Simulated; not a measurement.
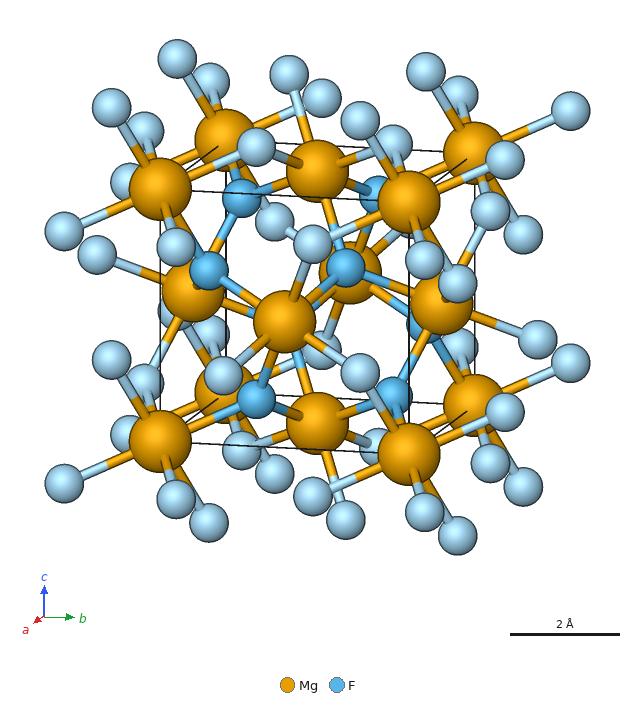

The structure (ball-and-stick view of the cell of the calculation, seen slightly off an axis; neighbours outside the cell are drawn fainter).

**Run report: MgF2, field-gradient calculation**

MgF2 (Pa-3, 12 atoms in the cell), computed with DFT, PBE, plane waves, PAW, no spin polarisation.

The structure derives from an entry of the Crystallography Open Database.

**Input**
```yaml
crystal:
  lattice:
    - [4.7615, 0.0, 0.0]
    - [0.0, 4.7615, 0.0]
    - [0.0, 0.0, 4.7615]
  atoms:
    - { symbol: Mg, position: [0.0, 0.0, 0.0] }
    - { symbol: Mg, position: [0.5, 0.0, 0.5] }
    - { symbol: Mg, position: [0.5, 0.5, 0.0] }
    - { symbol: Mg, position: [0.0, 0.5, 0.5] }
    - { symbol: F, position: [0.3451, 0.3451, 0.3451] }
    - { symbol: F, position: [0.1549, 0.6549, 0.8451] }
    - { symbol: F, position: [0.8451, 0.1549, 0.6549] }
    - { symbol: F, position: [0.6549, 0.8451, 0.1549] }
    - { symbol: F, position: [0.6549, 0.6549, 0.6549] }
    - { symbol: F, position: [0.8451, 0.3451, 0.1549] }
    - { symbol: F, position: [0.1549, 0.8451, 0.3451] }
    - { symbol: F, position: [0.3451, 0.1549, 0.8451] }
kpoints:
  mp_grid: { grid: [6, 6, 6] }
scf:
  occupations: { method: fermi_dirac, width: 0.02 }
hamiltonian:
  xc: pbe
  pseudopotentials: { kind: paw }
output:
  forces: true
  stress: true
  populations: true
  efg: { quadrupole_moments_barn: { Mg: 0.1994 }, contact_densities: true }
```

Launch command:
```bash
dft run input.yaml --threads 1 --pin off --max-ram 2560MiB --backend cpu --events-out ev --progress --plain --runs-dir out
```

**Output**
```
Engine: dft, aarch64-unknown-linux-gnu
Pseudopotentials: kind: paw
Pseudopotential: Mg, paw, valence charge 10, recommended cutoff 420 eV (normal), Mg.paw
Pseudopotential: F, paw, valence charge 7, recommended cutoff 420 eV (normal), F.paw
Functional definition: PBE
  parameter kappa = 0.804
  parameter beta = 0.06672455060314922
  exchange = pbe_x(kappa = kappa, mu = beta*pi^2/3)
  correlation = pbe_c(beta = beta)
Crystal: 12 atoms, lattice volume = 107.952 Å³
Basis set: ecut = 420 eV, 2103 PW (Γ), exchange–correlation on 64×64×64 points (8 copies of the dense FFT grid, shifted against one another)
Bands: 60, of which v1, the nominal top of the filled ones, is band 48 counted from 1 (47 counted from 0)
Symmetry: 24 space group operations
Space group: Pa-3 (ITA 205), of the structure as read, at distance tolerance 4.8e-5 Å
k-points: 24 of 216
Non-local potential: Mg, projectors of the file, l = 0: 3, l = 1: 2, l = 2: 1
Non-local potential: F, projectors of the file, l = 0: 2, l = 1: 2, l = 2: 1
PAW form: soft (Blöchl's): semilocal exchange-correlation on the pseudo side does not see the compensation charge
PAW one-centre angular grid: Mg, 110 points (default); XC on 64 Gauss nodes
PAW one-centre angular grid: F, 110 points (default); XC on 64 Gauss nodes
Initial density: superposition of atomic densities (neutral atoms: chi_scale 0, normalization atom), corrected by the library's trained network
Initial wavefunctions: pseudopotential atomic-orbital guess
Functional: x = pbe(κ = 0.804, μ = 0.2195149727645171), c = pbe(β = 0.06672455060314922)
SCF iter   1: F=—  HF=-14180.326816 eV  |F-HF|=—  |Δ(HF+E_count)|=         —  Δρ=1.05e-3  dr2=9.12e-4  ethr=1.77e-3  ⟨swp⟩=6.8  Hψ=6249  notcnv=0  defer=16
preconditioner: auto → Resta (q_TF=auto, 2.675 Å⁻¹)  ε∞=2.9  [insulator: Δε(μ)=7.941 eV  Ē_g=20.876 eV  σ=0.020 eV  W_gap=1.00  n_scr=32 (ndim 8)  ℏωp=28.6 eV  f_vac=0.000  D(μ)=0.00/eV (n_scr^D=0)  ε∞_Penn≈2.9]
SCF iter   2: F=—  HF=-14180.327318 eV  |F-HF|=—  |Δ(HF+E_count)|=   5.03e-4  Δρ=6.32e-4  dr2=3.34e-4  ethr=9.50e-7  ⟨swp⟩=2.2  Hψ=2817  notcnv=0  defer=143
SCF iter   3: F=—  HF=-14180.327582 eV  |F-HF|=—  |Δ(HF+E_count)|=   2.63e-4  Δρ=3.39e-4  dr2=6.84e-5  ethr=3.48e-7  ⟨swp⟩=2.0  Hψ=2190  notcnv=0  defer=143
SCF iter   4: F=—  HF=-14180.329560 eV  |F-HF|=—  |Δ(HF+E_count)|=   1.98e-3  Δρ=8.13e-5  dr2=3.37e-6  ethr=7.12e-8  ⟨swp⟩=2.0  Hψ=1924  notcnv=0  defer=143
SCF iter   5: F=—  HF=-14180.329561 eV  |F-HF|=—  |Δ(HF+E_count)|=   1.63e-6  Δρ=1.86e-5  dr2=2.05e-7  ethr=3.51e-9  ⟨swp⟩=2.0  Hψ=2420  notcnv=0  defer=143
SCF iter   6: F=-14180.329561 eV  HF=-14180.329561 eV  |F-HF|=1.16e-8  |Δ(HF+E_count)|=   6.52e-8  Δρ=9.35e-6  dr2=5.80e-8  ethr=1.04e-10  ⟨swp⟩=9.6  Hψ=6139  notcnv=0
SCF 1 converged in 6 iterations: F = -14180.329561 eV  dr2 = 5.80e-8
  greatest PAW one-centre occupation: 1.000 electrons in one spin orbital (limit 2), on the Mg atom at site 3 (counted from 0), in its partial waves of l = 0
SCF converged after 6 iterations
Free energy (F): -14180.329561 eV
Harris-Foulkes:  -14180.329561 eV  (|F-HF|=1.16e-8)
Internal energy: -14180.329561 eV  (E = F + TS)
E sigma→0 (E₀):  -14180.329561 eV
Fermi energy:    8.819363 eV
--- Per-component energies (eV) ---
  E_band       = -1418.727190
  E_kinetic    = 1990.782296
  E_local      = -9421.960941  (includes V_loc(G=0)·N_el)
  E_nonlocal   = 969.671695
  E_hartree    = 3333.423939
  E_xc         = -766.250572
  E_vxc        = -983.822248  (∫ρ·V_xc dr)
  E_paw        = -2776.280124  (= ΣΔE_a)
  E_vpaw       = -640.283207  (= ΣTr[D̂ρ^β])
  E_aug_tail   = 0.016624  (compensation charges beyond the density's cutoff)
  E_ewald      = -7509.732478
  E_smearing   = -0.000000  (= −TS)
  E_closure    = 0.000000  (closes the sum)
  Σ components = -14180.329561   (vs F -14180.329561, Δ=0.00e0)
--- Forces (eV/Å), atoms counted from 1 ---
  atom   1  Mg     0.00000000    -0.00000000    -0.00000000
  atom   2  Mg     0.00000000    -0.00000000     0.00000000
  atom   3  Mg     0.00000000    -0.00000000     0.00000000
  atom   4  Mg     0.00000000    -0.00000000     0.00000000
  atom   5  F     -0.00465181    -0.00465181    -0.00465181
  atom   6  F      0.00465181     0.00465181    -0.00465181
  atom   7  F     -0.00465181     0.00465181     0.00465181
  atom   8  F      0.00465181    -0.00465181     0.00465181
  atom   9  F      0.00465181     0.00465181     0.00465181
  atom  10  F     -0.00465181    -0.00465181     0.00465181
  atom  11  F      0.00465181    -0.00465181    -0.00465181
  atom  12  F     -0.00465181     0.00465181    -0.00465181
  max |Σ_I F_I| component: 2.60e-18 eV/Å
--- Stress (GPa, compression-positive) ---
       21.891516      -0.000000       0.000000
       -0.000000      21.891516       0.000000
        0.000000       0.000000      21.891516
  P = ⅓ Tr σ = 21.8915 GPa (218.915 kbar)
--- PAW observables at the nuclei: V_zz in 10²¹ V/m², potentials from the cell's mean, atoms counted from 1 ---
  atom   1  Mg V_zz =    +1.496050   η = 0.0000   by run symmetry: allowed   C_q = +7.2132 MHz
            electrostatic potential = -1103.177559 V   contact ρ = 7795.782107 e/Å³
  atom   2  Mg V_zz =    +1.496050   η = 0.0000   by run symmetry: allowed   C_q = +7.2132 MHz
            electrostatic potential = -1103.177559 V   contact ρ = 7795.782107 e/Å³
  atom   3  Mg V_zz =    +1.496050   η = 0.0000   by run symmetry: allowed   C_q = +7.2132 MHz
            electrostatic potential = -1103.177559 V   contact ρ = 7795.782107 e/Å³
  atom   4  Mg V_zz =    +1.496050   η = 0.0000   by run symmetry: allowed   C_q = +7.2132 MHz
            electrostatic potential = -1103.177559 V   contact ρ = 7795.782107 e/Å³
  atom   5  F  V_zz =    -4.643125   η = 0.0000   by run symmetry: allowed
            electrostatic potential = -738.568777 V   contact ρ = 3125.360660 e/Å³
  atom   6  F  V_zz =    -4.643125   η = 0.0000   by run symmetry: allowed
            electrostatic potential = -738.568777 V   contact ρ = 3125.360660 e/Å³
  atom   7  F  V_zz =    -4.643125   η = 0.0000   by run symmetry: allowed
            electrostatic potential = -738.568777 V   contact ρ = 3125.360660 e/Å³
  atom   8  F  V_zz =    -4.643125   η = 0.0000   by run symmetry: allowed
            electrostatic potential = -738.568777 V   contact ρ = 3125.360660 e/Å³
  atom   9  F  V_zz =    -4.643125   η = 0.0000   by run symmetry: allowed
            electrostatic potential = -738.568777 V   contact ρ = 3125.360660 e/Å³
  atom  10  F  V_zz =    -4.643125   η = 0.0000   by run symmetry: allowed
            electrostatic potential = -738.568777 V   contact ρ = 3125.360660 e/Å³
  atom  11  F  V_zz =    -4.643125   η = 0.0000   by run symmetry: allowed
            electrostatic potential = -738.568777 V   contact ρ = 3125.360660 e/Å³
  atom  12  F  V_zz =    -4.643125   η = 0.0000   by run symmetry: allowed
            electrostatic potential = -738.568777 V   contact ρ = 3125.360660 e/Å³
--- Band table (eV; the first three rows and the last of 24) ---
  k-point 0: bands = ["-65.8397", "-65.8372", "-65.8372", "-65.8372", "-32.6422", "-32.6398", "-32.6398", "-32.6398", "-32.6098", "-32.6098", "-32.6098", "-32.5903", "-32.5903", "-32.5845", "-32.5845", "-32.5845", "-16.6002", "-15.4894", "-15.4894", "-15.4894", "-15.3491", "-15.3491", "-15.3491", "-14.8351", "0.8296", "0.8296", "0.8296", "1.3865", "1.3865", "1.3865", "1.8662", "1.8662", "2.2790", "2.2790", "2.2790", "3.5812", "3.7189", "3.7189", "3.7414", "3.7414", "3.7414", "3.8155", "3.8155", "3.8155", "4.3094", "4.8297", "4.8297", "4.8297", "12.7648", "18.5188", "18.5188", "18.5188", "19.7518", "19.7518", "19.7518", "21.0213", "21.0213", "21.0213", "21.0858", "21.0858"]
  k-point 1: bands = ["-65.8395", "-65.8374", "-65.8372", "-65.8372", "-32.6416", "-32.6393", "-32.6387", "-32.6383", "-32.6100", "-32.6092", "-32.6090", "-32.5920", "-32.5900", "-32.5865", "-32.5859", "-32.5850", "-16.5408", "-15.6165", "-15.4825", "-15.4704", "-15.3590", "-15.3129", "-15.3119", "-14.8698", "0.7353", "0.8943", "1.0217", "1.2393", "1.4282", "1.4747", "1.7265", "2.0134", "2.2652", "2.2752", "2.5053", "3.3997", "3.5285", "3.6602", "3.7104", "3.7318", "3.7574", "3.8193", "3.8579", "3.9901", "4.2634", "4.7274", "4.7870", "4.8160", "13.1069", "17.6954", "18.4929", "18.6910", "19.6763", "19.7970", "20.1511", "20.5644", "20.7644", "20.8510", "21.0070", "21.1568"]
  k-point 2: bands = ["-65.8391", "-65.8378", "-65.8372", "-65.8372", "-32.6402", "-32.6385", "-32.6361", "-32.6353", "-32.6099", "-32.6075", "-32.6068", "-32.5966", "-32.5908", "-32.5893", "-32.5891", "-32.5862", "-16.3735", "-15.8582", "-15.4592", "-15.4200", "-15.3862", "-15.3109", "-15.2180", "-14.9638", "0.6411", "0.9147", "1.1136", "1.5371", "1.5426", "1.5434", "1.6641", "2.1361", "2.1954", "2.3306", "2.9178", "3.0506", "3.2090", "3.4172", "3.6287", "3.7200", "3.7750", "3.7848", "3.8963", "4.0694", "4.2683", "4.6668", "4.6872", "4.7786", "13.9891", "16.4366", "18.5539", "19.0931", "19.3966", "19.8320", "19.9027", "20.1857", "20.3056", "20.3601", "21.0382", "21.3975"]
  k-point 23: bands = ["-65.8378", "-65.8378", "-65.8378", "-65.8378", "-32.6435", "-32.6435", "-32.6435", "-32.6435", "-32.6040", "-32.6040", "-32.6040", "-32.6040", "-32.5846", "-32.5846", "-32.5846", "-32.5846", "-15.5540", "-15.5540", "-15.5540", "-15.5540", "-15.4748", "-15.4748", "-15.4748", "-15.4748", "1.1899", "1.1899", "1.1899", "1.1899", "2.0934", "2.0934", "2.0934", "2.0934", "2.7622", "2.7622", "2.7622", "2.7622", "3.2838", "3.2838", "3.2838", "3.2838", "3.6507", "3.6507", "3.6507", "3.6507", "4.2899", "4.2899", "4.2899", "4.2899", "17.7790", "17.7790", "17.7790", "17.7790", "18.1004", "18.1004", "18.1004", "18.1004", "21.2040", "21.2040", "21.2040", "21.2040"]
--- Löwdin populations: 12 sites ---
  site symbol       q [e]
     0     Mg      8.3535
     1     Mg      8.3535
     2     Mg      8.3535
     3     Mg      8.3535
     4      F      7.7754
     5      F      7.7754
     6      F      7.7754
     7      F      7.7754
     8      F      7.7754
     9      F      7.7754
    10      F      7.7754
    11      F      7.7754
  spilling = 0.003990 (of n_electrons = 96.000000)
```

**File populations.tsv**
```
# site	symbol	l	j	q
# orbitals = lowdin
# n_electrons = 96.000000
# spilling = 0.003990
0	Mg	0_2S	-	1.997766
0	Mg	0_3S	-	0.355994
0	Mg	1_2P	-	5.999784
1	Mg	0_2S	-	1.997766
1	Mg	0_3S	-	0.355994
1	Mg	1_2P	-	5.999784
2	Mg	0_2S	-	1.997766
2	Mg	0_3S	-	0.355994
2	Mg	1_2P	-	5.999784
3	Mg	0_2S	-	1.997766
3	Mg	0_3S	-	0.355994
3	Mg	1_2P	-	5.999784
4	F	0_2S	-	1.919889
4	F	1_2P	-	5.855462
5	F	0_2S	-	1.919889
5	F	1_2P	-	5.855462
6	F	0_2S	-	1.919889
6	F	1_2P	-	5.855462
7	F	0_2S	-	1.919889
7	F	1_2P	-	5.855462
8	F	0_2S	-	1.919889
8	F	1_2P	-	5.855462
9	F	0_2S	-	1.919889
9	F	1_2P	-	5.855462
10	F	0_2S	-	1.919889
10	F	1_2P	-	5.855462
11	F	0_2S	-	1.919889
11	F	1_2P	-	5.855462
```

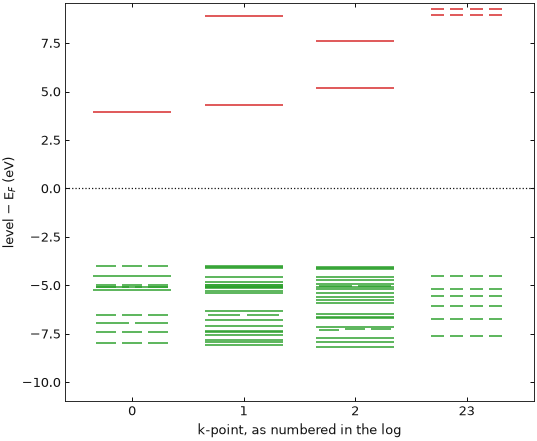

Kohn–Sham levels near the Fermi level (dotted) at the few k-points that the log prints; levels within 0.02 eV of each other stand side by side. Among these points the highest filled and lowest empty levels are 7.94 eV apart, which is the gap on the mesh.

**Results in brief**

```tsv
quantity	value
outcome	converged
space group (tolerance 0.01 Å)	Pa-3 (205)
electrons treated	96
free energy	−14180.3296 eV
Fermi energy	8.819 eV
gap on the k-point mesh	7.94 eV
pressure	21.89 GPa
field gradient V_zz (10²¹ V/m²)	Mg 1.50, Mg 1.50, Mg 1.50, Mg 1.50, F −4.64, F −4.64, F −4.64, F −4.64 (the first 8 of 12 sites)
largest force (length of the vector)	0.008 eV/Å
hardware	1 thread of Arm Neoverse V1, 24 GiB of memory available, shared host
wall time	12 s
peak memory	0.42 GiB
```

**Notes**

Settings chosen away from the usual ones: kpoints.mp_grid.grid = [6, 6, 6]. The cell is under a pressure of 22 GPa at this level, so it is not at its equilibrium volume.
